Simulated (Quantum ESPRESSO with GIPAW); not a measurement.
# ¹³C powder pattern of BaC₂ at rest

BaC₂ (space group C2/c, No. 15). GIPAW with PBE, as programmed for Quantum ESPRESSO, gave the shielding tensors, with the atoms as given. The plot shows what the C site would give in a powder that doesn't spin, from the shielding tensor alone; couplings to other nuclei are left out, and 9.2 ppm of broadening is added. No reference line is used, so all values count from the isotropic shift.

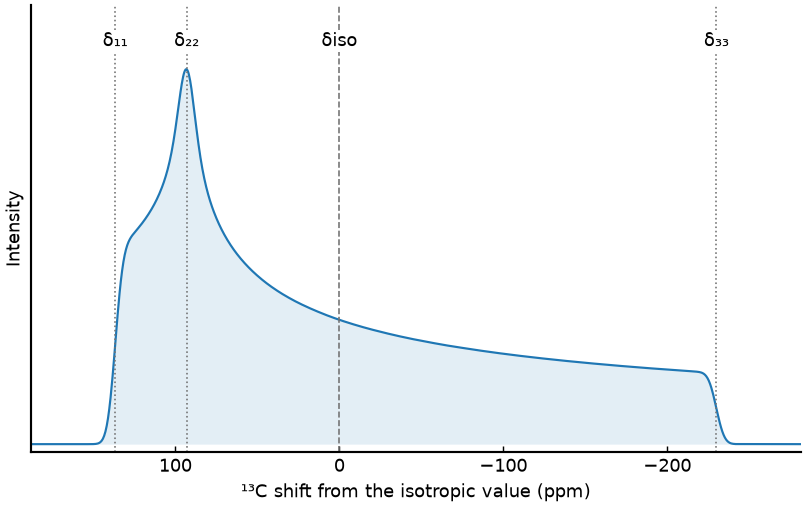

Each C atom has one C at 1.26 Å. The pattern's two ends give δ₁₁ = 136.8 ppm and δ₃₃ = −229.9 ppm, its peak δ₂₂ = 93.2 ppm. The span is 366.7 ppm. Fast spinning at the magic angle would gather all this into one line at zero, the mean of the three. The most shielded direction (δ₃₃) points along the short bond to C. Whether BaC₂ takes this structure at room conditions isn't tested here.

Unless a measurement is named, the values are calculated.

Measured cost of this study's runs, whether or not they are used above (PBE, BaC2, 6 atoms, k-mesh 5×5×3, cutoff 55 Ry), all on 2 MPI ranks of Arm Neoverse V2, shared host:

| program | run | wall time |
| --- | --- | --- |
| Quantum ESPRESSO's pw.x | SCF | 51 s |
| Quantum ESPRESSO's gipaw.x | NMR shieldings | 12 min |

Each time is that of one step. Some steps read the files of earlier runs, which need not all be listed here.

[This study's Quantum ESPRESSO runs used a patched development version (8.0dev).]
